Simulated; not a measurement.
# Ba3W2O9: checks on the settings of a gradient run

More tests of how the quadrupolar parameters of Ba3W2O9 respond to changes of cell, atoms or settings. The structure is a structure deposited in the COD. Its positions were relaxed in an earlier run. Planned: a check of lower_state_search.

Computed with an electronic-structure code (DFT, PBE, plane-wave PAW, default files, scalar-relativistic, as far as a step names no other, unless a step's input says otherwise).

## 1. Starting point

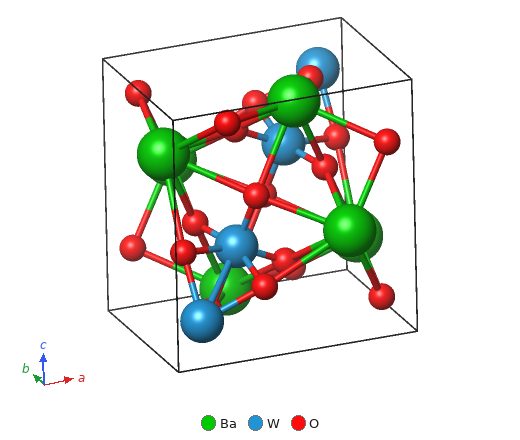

Start, viewed slightly off an axis; barium green, tungsten blue, oxygen red. Atoms on the faces are drawn again on the opposite ones.

Coordinates:

```xyz
28
Lattice="5.0650 2.9243 4.6533 -5.0650 2.9243 4.6533 0.0000 -5.8486 4.6533" Properties=species:S:1:pos:R:3 pbc="T T T"
Ba    1.7372    2.9243    8.1433
Ba   -3.4011    0.0423    8.1433
Ba    1.6639   -2.9666    8.1433
Ba   -1.7372   -2.9243    5.8167
Ba    3.4011   -0.0423    5.8167
Ba   -1.6639    2.9666    5.8167
W     0.0000    0.0000    8.9981
W     0.0000    0.0000   11.9419
W     0.0000    0.0000    4.9619
W     0.0000    0.0000    2.0181
O     3.4184    2.9358    5.8932
O    -4.2516    1.4925    5.8932
O     0.8333   -4.4283    5.8932
O     0.8333   -1.4203    5.7401
O    -1.6466   -0.0115    5.7401
O     0.8134    1.4318    5.7401
O    -3.4184   -2.9358    8.0668
O     4.2516   -1.4925    8.0668
O    -0.8333    4.4283    8.0668
O    -0.8333    1.4203    8.2199
O     1.6466    0.0115    8.2199
O    -0.8134   -1.4318    8.2199
O     1.4859    0.0000    3.4900
O    -0.7429    1.2868    3.4900
O    -0.7429   -1.2868    3.4900
O    -1.4859    0.0000   10.4700
O     0.7429   -1.2868   10.4700
O     0.7429    1.2868   10.4700
```

The earlier run gave: gap on the mesh 3.50 eV, largest force 0.008 eV/Å, pressure 2.7 GPa.

The printed gradients, by site:

| site | atoms | first shell | V_zz (10²¹ V/m²) | η | C_Q (MHz) |
| --- | --- | --- | --- | --- | --- |
| Ba | 1, 2, 3, 4, … | 12 O at 2.81–3.01 Å | 2.14 | 0.77 | 12.2 (¹³⁷Ba) |
| W | 7, 8, 9, 10 | 6 O at 1.82–2.09 Å | 20.9 | 0.00 | – |
| O11 | 11, 12, 13, 14, … | 1 W at 1.82 Å; also 4 Ba at 2.81–2.98 Å | -2.24 | 0.13 | 1.39 (¹⁷O) |
| O23 | 23, 24, 25, 26, … | 2 W at 2.09 Å, angle 89°; also 4 Ba at 2.89–3.01 Å | -4.15 | 0.36 | 2.57 (¹⁷O) |

V_zz is the principal component of the electric field gradient with the largest magnitude, η = (V_xx − V_yy)/V_zz and C_Q = eQV_zz/h. Nuclear quadrupole moments: year-2017 set (Pyykkö). A dash under C_Q marks elements without a common quadrupolar isotope.

## 2. A check on settings: scf.lower_state_search = off

File input.yaml:

```yaml
crystal:
  lattice:
    - [5.065, 2.9242791134, 4.6533333333]
    - [-5.065, 2.9242791134, 4.6533333333]
    - [0.0, -5.8485582269, 4.6533333333]
  atoms:
    - { symbol: Ba, position: [0.9214878578, 0.5785121422, 0.25] }
    - { symbol: Ba, position: [0.25, 0.9214878578, 0.5785121422] }
    - { symbol: Ba, position: [0.5785121422, 0.25, 0.9214878578] }
    - { symbol: Ba, position: [0.0785121422, 0.4214878578, 0.75] }
    - { symbol: Ba, position: [0.75, 0.0785121422, 0.4214878578] }
    - { symbol: Ba, position: [0.4214878578, 0.75, 0.0785121422] }
    - { symbol: W, position: [0.6445665125, 0.6445665125, 0.6445665125] }
    - { symbol: W, position: [0.8554334875, 0.8554334875, 0.8554334875] }
    - { symbol: W, position: [0.3554334875, 0.3554334875, 0.3554334875] }
    - { symbol: W, position: [0.1445665125, 0.1445665125, 0.1445665125] }
    - { symbol: O, position: [0.9269231435, 0.2520192204, 0.0875072581] }
    - { symbol: O, position: [0.0875072581, 0.9269231435, 0.2520192204] }
    - { symbol: O, position: [0.2520192204, 0.0875072581, 0.9269231435] }
    - { symbol: O, position: [0.4124927419, 0.2479807796, 0.5730768565] }
    - { symbol: O, position: [0.2479807796, 0.5730768565, 0.4124927419] }
    - { symbol: O, position: [0.5730768565, 0.4124927419, 0.2479807796] }
    - { symbol: O, position: [0.0730768565, 0.7479807796, 0.9124927419] }
    - { symbol: O, position: [0.9124927419, 0.0730768565, 0.7479807796] }
    - { symbol: O, position: [0.7479807796, 0.9124927419, 0.0730768565] }
    - { symbol: O, position: [0.5875072581, 0.7520192204, 0.4269231435] }
    - { symbol: O, position: [0.7520192204, 0.4269231435, 0.5875072581] }
    - { symbol: O, position: [0.4269231435, 0.5875072581, 0.7520192204] }
    - { symbol: O, position: [0.39668176, 0.10331824, 0.25] }
    - { symbol: O, position: [0.25, 0.39668176, 0.10331824] }
    - { symbol: O, position: [0.10331824, 0.25, 0.39668176] }
    - { symbol: O, position: [0.60331824, 0.89668176, 0.75] }
    - { symbol: O, position: [0.75, 0.60331824, 0.89668176] }
    - { symbol: O, position: [0.89668176, 0.75, 0.60331824] }
kpoints:
  mp_grid: { grid: [3, 3, 3] }
scf:
  occupations: { method: fermi_dirac, width: 0.02 }
  lower_state_search: "off"
hamiltonian:
  xc: pbe
  pseudopotentials: { kind: paw }
output:
  forces: true
  stress: true
  populations: true
  efg:
    quadrupole_moments_barn: { Ba: 0.236, O: -0.02558 }
    contact_densities: true
```

Started as:

```bash
$ dft run input.yaml --threads 4 --pin off --max-ram 8192MiB --backend cpu --events-out ev --progress --plain --runs-dir out
```

Log:

```text
Warning: RAYON_NUM_THREADS=4 ignored (pool sized by the plan → 4); use --threads N
Ba, W: output.efg is read without spin–orbit coupling, which moves field gradients at and beside such atoms by some per cent and up to a factor of two; PAW files take it under magnetization.noncollinear and magnetization.spin_orbit
Engine: dft, x86_64-unknown-linux-gnu
Pseudopotentials: kind: paw
Pseudopotential: Ba, paw, valence charge 10, recommended cutoff 420 eV (normal), Ba.paw
Pseudopotential: W, paw, valence charge 14, recommended cutoff 420 eV (normal), W.paw
Pseudopotential: O, paw, valence charge 6, recommended cutoff 420 eV (normal), O.paw
Functional definition: PBE
  parameter kappa = 0.804
  parameter beta = 0.06672455060314922
  exchange = pbe_x(kappa = kappa, mu = beta*pi^2/3)
  correlation = pbe_c(beta = beta)
Crystal: 28 atoms, lattice volume = 413.536 Å³
Basis set: ecut = 420 eV, 8061 PW (Γ), exchange–correlation on 100×100×100 points (8 copies of the dense FFT grid, shifted against one another)
Bands: 140, of which v1, the nominal top of the filled ones, is band 112 counted from 1 (111 counted from 0)
Symmetry: 12 space group operations
Space group: R-3c (ITA 167), of the structure as read, at distance tolerance 7.5e-5 Å
k-points: 6 of 27
Non-local potential: Ba, projectors of the file, l = 0: 3, l = 1: 2, l = 2: 2, l = 3: 2
Non-local potential: W, projectors of the file, l = 0: 3, l = 1: 2, l = 2: 2, l = 3: 1
Non-local potential: O, projectors of the file, l = 0: 2, l = 1: 2, l = 2: 1
PAW form: soft (Blöchl's): semilocal exchange-correlation on the pseudo side does not see the compensation charge
PAW one-centre angular grid: Ba, 194 points (default); XC on 64 Gauss nodes
PAW one-centre angular grid: W, 590 points (default); XC on 64 Gauss nodes
PAW one-centre angular grid: O, 110 points (default); XC on 64 Gauss nodes
Initial density: superposition of atomic densities (neutral atoms: chi_scale 0, normalization atom), corrected by the library's trained network
Initial wavefunctions: pseudopotential atomic-orbital guess
Functional: x = pbe(κ = 0.804, μ = 0.2195149727645171), c = pbe(β = 0.06672455060314922)
SCF iter   1: F=—  HF=-87480.721602 eV  |F-HF|=—  |Δ(HF+E_count)|=         —  Δρ=2.77e-3  dr2=3.25e-2  ethr=1.77e-3  ⟨swp⟩=7.3  Hψ=3815  notcnv=0  defer=23
preconditioner: auto → Resta (q_TF=auto, 2.463 Å⁻¹)  ε∞=4.5  [insulator: Δε(μ)=3.491 eV  Ē_g=13.572 eV  σ=0.020 eV  W_gap=1.00  n_scr=92 (ndim 8)  ℏωp=25.3 eV  f_vac=0.002  D(μ)=0.00/eV (n_scr^D=0)  ε∞_Penn≈4.5]
SCF iter   2: F=—  HF=-87480.725116 eV  |F-HF|=—  |Δ(HF+E_count)|=   3.51e-3  Δρ=1.32e-3  dr2=5.93e-3  ethr=1.45e-5  ⟨swp⟩=2.0  Hψ=1692  notcnv=0  defer=111
SCF iter   3: F=—  HF=-87480.727060 eV  |F-HF|=—  |Δ(HF+E_count)|=   1.94e-3  Δρ=3.66e-4  dr2=4.97e-4  ethr=2.65e-6  ⟨swp⟩=2.0  Hψ=1083  notcnv=0  defer=111
SCF iter   4: F=—  HF=-87480.727163 eV  |F-HF|=—  |Δ(HF+E_count)|=   1.03e-4  Δρ=1.06e-4  dr2=5.01e-5  ethr=2.22e-7  ⟨swp⟩=2.0  Hψ=1341  notcnv=0  defer=111
SCF iter   5: F=—  HF=-87480.726401 eV  |F-HF|=—  |Δ(HF+E_count)|=   7.62e-4  Δρ=2.39e-5  dr2=1.96e-6  ethr=2.24e-8  ⟨swp⟩=2.0  Hψ=1109  notcnv=0  defer=111
SCF iter   6: F=—  HF=-87480.726403 eV  |F-HF|=—  |Δ(HF+E_count)|=   1.67e-6  Δρ=6.27e-6  dr2=1.55e-7  ethr=8.76e-10  ⟨swp⟩=2.0  Hψ=1340  notcnv=0  defer=111
SCF iter   7: F=-87480.726403 eV  HF=-87480.726403 eV  |F-HF|=7.03e-9  |Δ(HF+E_count)|=   1.02e-7  Δρ=1.96e-6  dr2=1.83e-8  ethr=4.46e-11  ⟨swp⟩=12.8  Hψ=4484  notcnv=0
SCF 1 converged in 7 iterations: F = -87480.726403 eV  dr2 = 1.83e-8
SCF converged after 7 iterations
Free energy (F): -87480.726403 eV
Harris-Foulkes:  -87480.726403 eV  (|F-HF|=7.03e-9)
Internal energy: -87480.726403 eV  (E = F + TS)
E sigma→0 (E₀):  -87480.726403 eV
Fermi energy:    10.883075 eV
--- Per-component energies (eV) ---
  E_band       = -978.301509
  E_kinetic    = 5963.985825
  E_local      = -13742.350961  (includes V_loc(G=0)·N_el)
  E_nonlocal   = 1195.286700
  E_hartree    = 5213.448861
  E_xc         = -3413.789248
  E_vxc        = -3474.882086  (∫ρ·V_xc dr)
  E_paw        = -68442.454941  (= ΣΔE_a)
  E_vpaw       = -1347.295565  (= ΣTr[D̂ρ^β])
  E_aug_tail   = 0.043832  (compensation charges beyond the density's cutoff)
  E_ewald      = -14254.896471
  E_smearing   = -0.000000  (= −TS)
  E_closure    = 0.000000  (closes the sum)
  Σ components = -87480.726403   (vs F -87480.726403, Δ=0.00e0)
--- Forces (eV/Å), atoms counted from 1 ---
  atom   1  Ba     0.00135558     0.00000000    -0.00000000
  atom   2  Ba    -0.00067779     0.00117397     0.00000000
  atom   3  Ba    -0.00067779    -0.00117397    -0.00000000
  atom   4  Ba    -0.00135558     0.00000000     0.00000000
  atom   5  Ba     0.00067779    -0.00117397    -0.00000000
  atom   6  Ba     0.00067779     0.00117397     0.00000000
  atom   7  W      0.00000000     0.00000000    -0.00474622
  atom   8  W     -0.00000000    -0.00000000     0.00474622
  atom   9  W      0.00000000    -0.00000000     0.00474622
  atom  10  W      0.00000000     0.00000000    -0.00474622
  atom  11  O      0.00293385     0.00640650    -0.00127292
  atom  12  O     -0.00701512    -0.00066246    -0.00127292
  atom  13  O      0.00408127    -0.00574404    -0.00127292
  atom  14  O      0.00408127     0.00574404     0.00127292
  atom  15  O      0.00293385    -0.00640650     0.00127292
  atom  16  O     -0.00701512     0.00066246     0.00127292
  atom  17  O     -0.00293385    -0.00640650     0.00127292
  atom  18  O      0.00701512     0.00066246     0.00127292
  atom  19  O     -0.00408127     0.00574404     0.00127292
  atom  20  O     -0.00408127    -0.00574404    -0.00127292
  atom  21  O     -0.00293385     0.00640650    -0.00127292
  atom  22  O      0.00701512    -0.00066246    -0.00127292
  atom  23  O      0.00798610     0.00000000     0.00000000
  atom  24  O     -0.00399305     0.00691616     0.00000000
  atom  25  O     -0.00399305    -0.00691616    -0.00000000
  atom  26  O     -0.00798610     0.00000000    -0.00000000
  atom  27  O      0.00399305    -0.00691616    -0.00000000
  atom  28  O      0.00399305     0.00691616     0.00000000
  max |Σ_I F_I| component: 6.94e-18 eV/Å
--- Stress (GPa, compression-positive) ---
        2.681071       0.000000      -0.000000
        0.000000       2.681071      -0.000000
        0.000000      -0.000000       2.796641
  P = ⅓ Tr σ = 2.7196 GPa (27.196 kbar)
--- PAW observables at the nuclei: V_zz in 10²¹ V/m², potentials from the cell's mean, atoms counted from 1 ---
  atom   1  Ba V_zz =    +2.140832   η = 0.7679   by run symmetry: allowed   C_q = +12.2166 MHz
            electrostatic potential = -9626.709717 V   contact ρ = 2065454.052909 e/Å³
  atom   2  Ba V_zz =    +2.140832   η = 0.7679   by run symmetry: allowed   C_q = +12.2166 MHz
            electrostatic potential = -9626.709717 V   contact ρ = 2065454.052906 e/Å³
  atom   3  Ba V_zz =    +2.140832   η = 0.7679   by run symmetry: allowed   C_q = +12.2166 MHz
            electrostatic potential = -9626.709717 V   contact ρ = 2065454.052906 e/Å³
  atom   4  Ba V_zz =    +2.140832   η = 0.7679   by run symmetry: allowed   C_q = +12.2166 MHz
            electrostatic potential = -9626.709717 V   contact ρ = 2065454.052909 e/Å³
  atom   5  Ba V_zz =    +2.140832   η = 0.7679   by run symmetry: allowed   C_q = +12.2166 MHz
            electrostatic potential = -9626.709717 V   contact ρ = 2065454.052906 e/Å³
  atom   6  Ba V_zz =    +2.140832   η = 0.7679   by run symmetry: allowed   C_q = +12.2166 MHz
            electrostatic potential = -9626.709717 V   contact ρ = 2065454.052906 e/Å³
  atom   7  W  V_zz =   +20.947509   η = 0.0000   by run symmetry: allowed
            electrostatic potential = -14804.418277 V   contact ρ = 8822157.985821 e/Å³
  atom   8  W  V_zz =   +20.947509   η = 0.0000   by run symmetry: allowed
            electrostatic potential = -14804.418277 V   contact ρ = 8822157.985821 e/Å³
  atom   9  W  V_zz =   +20.947509   η = 0.0000   by run symmetry: allowed
            electrostatic potential = -14804.418277 V   contact ρ = 8822157.985821 e/Å³
  atom  10  W  V_zz =   +20.947509   η = 0.0000   by run symmetry: allowed
            electrostatic potential = -14804.418277 V   contact ρ = 8822157.985821 e/Å³
  atom  11  O  V_zz =    -2.243461   η = 0.1293   by run symmetry: allowed   C_q = +1.3876 MHz
            electrostatic potential = -627.472419 V   contact ρ = 2158.698130 e/Å³
  atom  12  O  V_zz =    -2.243461   η = 0.1293   by run symmetry: allowed   C_q = +1.3876 MHz
            electrostatic potential = -627.472419 V   contact ρ = 2158.698130 e/Å³
  atom  13  O  V_zz =    -2.243461   η = 0.1293   by run symmetry: allowed   C_q = +1.3876 MHz
            electrostatic potential = -627.472419 V   contact ρ = 2158.698130 e/Å³
  atom  14  O  V_zz =    -2.243461   η = 0.1293   by run symmetry: allowed   C_q = +1.3876 MHz
            electrostatic potential = -627.472419 V   contact ρ = 2158.698130 e/Å³
  atom  15  O  V_zz =    -2.243461   η = 0.1293   by run symmetry: allowed   C_q = +1.3876 MHz
            electrostatic potential = -627.472419 V   contact ρ = 2158.698130 e/Å³
  atom  16  O  V_zz =    -2.243461   η = 0.1293   by run symmetry: allowed   C_q = +1.3876 MHz
            electrostatic potential = -627.472419 V   contact ρ = 2158.698130 e/Å³
  atom  17  O  V_zz =    -2.243461   η = 0.1293   by run symmetry: allowed   C_q = +1.3876 MHz
            electrostatic potential = -627.472419 V   contact ρ = 2158.698130 e/Å³
  atom  18  O  V_zz =    -2.243461   η = 0.1293   by run symmetry: allowed   C_q = +1.3876 MHz
            electrostatic potential = -627.472419 V   contact ρ = 2158.698130 e/Å³
  atom  19  O  V_zz =    -2.243461   η = 0.1293   by run symmetry: allowed   C_q = +1.3876 MHz
            electrostatic potential = -627.472419 V   contact ρ = 2158.698130 e/Å³
  atom  20  O  V_zz =    -2.243461   η = 0.1293   by run symmetry: allowed   C_q = +1.3876 MHz
            electrostatic potential = -627.472419 V   contact ρ = 2158.698130 e/Å³
  atom  21  O  V_zz =    -2.243461   η = 0.1293   by run symmetry: allowed   C_q = +1.3876 MHz
            electrostatic potential = -627.472419 V   contact ρ = 2158.698130 e/Å³
  atom  22  O  V_zz =    -2.243461   η = 0.1293   by run symmetry: allowed   C_q = +1.3876 MHz
            electrostatic potential = -627.472419 V   contact ρ = 2158.698130 e/Å³
  atom  23  O  V_zz =    -4.147293   η = 0.3650   by run symmetry: allowed   C_q = +2.5652 MHz
            electrostatic potential = -627.951480 V   contact ρ = 2157.504396 e/Å³
  atom  24  O  V_zz =    -4.147293   η = 0.3650   by run symmetry: allowed   C_q = +2.5652 MHz
            electrostatic potential = -627.951480 V   contact ρ = 2157.504396 e/Å³
  atom  25  O  V_zz =    -4.147293   η = 0.3650   by run symmetry: allowed   C_q = +2.5652 MHz
            electrostatic potential = -627.951480 V   contact ρ = 2157.504396 e/Å³
  atom  26  O  V_zz =    -4.147293   η = 0.3650   by run symmetry: allowed   C_q = +2.5652 MHz
            electrostatic potential = -627.951480 V   contact ρ = 2157.504396 e/Å³
  atom  27  O  V_zz =    -4.147293   η = 0.3650   by run symmetry: allowed   C_q = +2.5652 MHz
            electrostatic potential = -627.951480 V   contact ρ = 2157.504396 e/Å³
  atom  28  O  V_zz =    -4.147293   η = 0.3650   by run symmetry: allowed   C_q = +2.5652 MHz
            electrostatic potential = -627.951480 V   contact ρ = 2157.504396 e/Å³
--- Band table (eV; the first three rows and the last of 6) ---
  k-point 0: bands = ["-64.8517", "-64.8516", "-64.8392", "-64.8392", "-29.2869", "-29.2817", "-29.2204", "-29.2204", "-29.2198", "-29.2198", "-29.1832", "-29.1832", "-29.1825", "-29.1825", "-29.0200", "-29.0146", "-15.9966", "-15.8954", "-15.8954", "-15.8857", "-15.8857", "-15.8286", "-8.2833", "-8.2806", "-7.8017", "-7.6280", "-7.6280", "-7.4847", "-7.4423", "-7.4423", "-7.4100", "-7.4100", "-7.3575", "-7.3575", "-6.8890", "-6.8619", "-6.7865", "-6.7865", "-6.7620", "-6.7620", "-1.5885", "-1.5885", "-1.3689", "-1.1980", "-1.1980", "-1.1676", "-1.1676", "-1.1398", "-1.0621", "-1.0234", "-1.0234", "-1.0177", "-0.9994", "-0.9795", "-0.9795", "-0.9588", "-0.9588", "-0.8586", "4.3308", "4.4282", "4.4282", "4.7438", "4.7438", "4.9418", "4.9418", "4.9536", "5.1880", "5.3004", "5.4804", "5.4804", "5.4990", "5.4990", "5.5731", "5.7365", "5.7365", "5.8988", "5.8988", "5.9760", "5.9760", "6.0586", "6.2346", "6.8271", "6.9203", "6.9203", "7.1182", "7.1182", "7.1338", "7.1338", "7.2220", "7.2313", "7.5340", "7.5340", "7.5765", "7.7060", "7.7714", "7.8537", "8.0020", "8.0020", "8.0733", "8.0733", "8.2362", "8.2776", "8.3291", "8.3291", "8.4318", "8.4318", "8.8424", "8.8716", "8.8716", "8.8893", "8.8893", "9.1509", "12.7152", "12.8346", "12.8346", "13.0236", "13.0236", "13.1344", "13.2100", "13.2100", "13.2259", "13.3907", "13.3907", "13.5741", "15.3922", "15.3922", "15.4758", "15.8663", "15.8663", "16.0120", "16.0431", "16.2107", "16.3805", "16.3805", "16.5832", "16.5832", "16.6006", "16.6006", "16.6050", "16.7263"]
[... 3 lines left out ...]
--- Löwdin populations: 28 sites ---
  site symbol       q [e]
     0     Ba      8.2517
     1     Ba      8.2517
     2     Ba      8.2517
     3     Ba      8.2517
     4     Ba      8.2517
     5     Ba      8.2517
     6      W     12.3102
     7      W     12.3102
     8      W     12.3102
     9      W     12.3102
    10      O      6.7939
    11      O      6.7939
    12      O      6.7939
    13      O      6.7939
    14      O      6.7939
    15      O      6.7939
    16      O      6.7939
    17      O      6.7939
    18      O      6.7939
    19      O      6.7939
    20      O      6.7939
    21      O      6.7939
    22      O      6.9357
    23      O      6.9357
    24      O      6.9357
    25      O      6.9357
    26      O      6.9357
    27      O      6.9357
  spilling = 0.009408 (of n_electrons = 224.000000)
```

Run time: 9.4 s. Hardware: 4 threads of an x86-64 CPU, shared host; peak memory 1.6 GiB.

The run ends with gap on the mesh 3.50 eV, largest force 0.008 eV/Å, pressure 2.7 GPa.

What changed since step 1 (V_zz in 10²¹ V/m²):

```tsv
site	atoms	V_zz, PBE relaxed	V_zz, lower_state_search off	η, PBE relaxed	η, lower_state_search off
Ba	1, 2, 3, …	2.14	2.14	0.77	0.77
W	7, 8, 9, …	20.9	20.9	0.00	0.00
O11	11, 12, 13, …	-2.24	-2.24	0.13	0.13
O23	23, 24, 25, …	-4.15	-4.15	0.36	0.36
```

The sizes of the gradients above 0.15 moved by less than 0.1 % at any site. The free energy stayed within 0.1 meV/atom.

## 3. Results

| quantity | value |
| --- | --- |
| state (step 1) | gap on the mesh 3.50 eV, largest force 0.008 eV/Å, pressure 2.7 GPa |
| V_zz by site, step 1 (10²¹ V/m²) | Ba 2.14, W 20.9, O11 -2.24, O23 -4.15 |
| largest C_Q in size, step 1 | 12.2 MHz, ¹³⁷Ba at Ba |
| step 2 (scf.lower_state_search = off) against step 1 | less than 0.1 % at any site |

Site W (6 O at 1.82–2.09 Å) carries the largest gradient. Spin–orbit coupling is left out, which matters at and beside Ba, W (typically a few per cent, at some sites up to a factor of two). The gap, too, lacks spin–orbit coupling.
